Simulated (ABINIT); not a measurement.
Related calculations, starting from WO3 (Pm-3m).

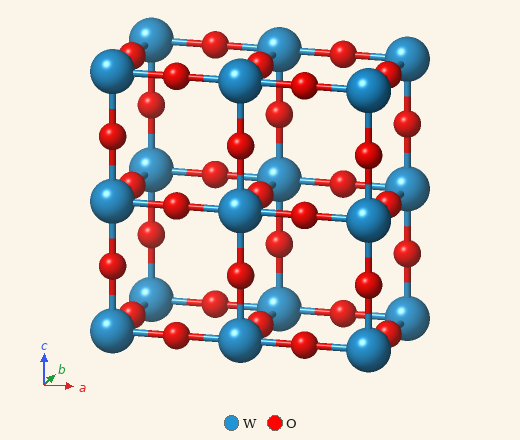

The structure (tungsten blue, oxygen red). 2×1×2 cells are drawn. Some periodic images of atoms are drawn too.

```xyz
4
Lattice="3.8062 0.0000 0.0000 0.0000 3.8062 0.0000 0.0000 0.0000 3.8062" Properties=species:S:1:pos:R:3 pbc="T T T"
W     0.0000    0.0000    0.0000
O     0.0000    0.0000    1.9031
O     0.0000    1.9031    0.0000
O     1.9031    0.0000    0.0000
```

The cell and positions are those that the Materials Project relaxed with its own functionals (PBE, PBE+U or r2SCAN), kept fixed. Spin-orbit coupling is left out unless a run names it.

One G0W0 run on LDA (4×4×4 mesh, 205 bands, screening to 179.6 eV, Godby-Needs plasmon pole) corrected all points of the mesh. The rows give the lowest empty level at some of them and its correction, each set counted from its own valence top. Program: ABINIT 10.8.3.

```csv
k point,LDA level (eV),correction (eV)
Γ,0.5376,0.856
"(0.250, 0.250, 0.000)",2.494,0.889
"(0.500, 0.500, 0.000)",4.083,1.012
"(0.500, 0.500, 0.500)",5.462,1.058
```

**Question.** Fit the values against the LDA level by a straight line and predict the withheld point, (0.250, 0.250, 0.250) (LDA level = 3.246). How good is the prediction?

Least squares: the means are x = 3.144 and y = 0.954 eV; Σ(x − x̄)(y − ȳ) = 0.5927 and Σ(x − x̄)² = 13.47, so the slope is 0.044.

correction: 0.816 +0.0440 x eV, with an r.m.s. residual of 0.022 eV. It predicts 0.958 eV; the run gave 0.919 eV, a miss of −0.039 eV, 19 % of the range of the series. The form is too simple for this series.

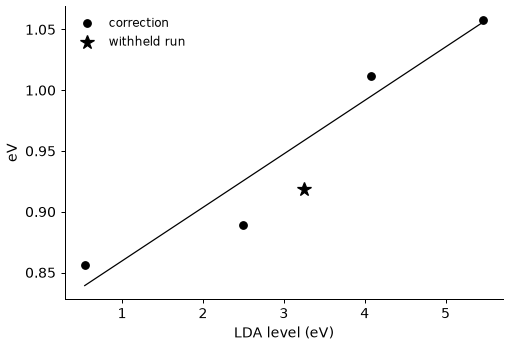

The fit and the withheld run.

A rigid shift has slope zero. Here the lowest empty band is stretched by 4.4 %, and over these points the correction spans 0.20 eV.

Limits: not at the basis limit; no spin-orbit coupling; coarse k mesh.

Measured cost of this study's runs, whether or not they are used above (ABINIT, LDA, WO3, 4 atoms, cutoff 36 Ha), all on 4 MPI ranks of Arm Neoverse V2, shared host:

| run | k-mesh | bands | screening cutoff | frequencies | wall time |
| --- | --- | --- | --- | --- | --- |
| SCF | 6×6×6 | – | – | – | 18 s |
| states at fixed density | 4×4×4 | 213 | – | – | 2 min |
| screening | 4×4×4 | 205 | 6.6 Ha | plasmon pole | 1.9 min |
| G0W0 self-energy | 4×4×4 | 205 | 6.6 Ha | plasmon pole | 14 min |

Each time is that of one step. Some steps read the files of earlier runs, which need not all be listed here.

[Paths, hosts, dates, memory and timing lines, banners, echoed tables and standing remarks are left out of the program output.]

[Logs are printed without paths, hosts, clocks, repeated set-up lines and the standing remarks that a program may print on its own settings, such as how far it seeks lower states.]

[Runs of the session that timed out or met a known fault of the program may be left out.]

[Hosts, paths, dates, database ids (printed as entryN), source tags and the programs' standing remarks are cut or masked in the printed files.]

[G0W0 gaps are taken among the corrected bands and points alone; a level outside them can change the order at an edge.]

[Where the unnamed code stands beside ABINIT at settings called matched, ABINIT's density can come from a denser mesh and the files from another edition; pairs whose starting gaps differed by over 0.03 eV were left out, so agreement reads better than it is.]
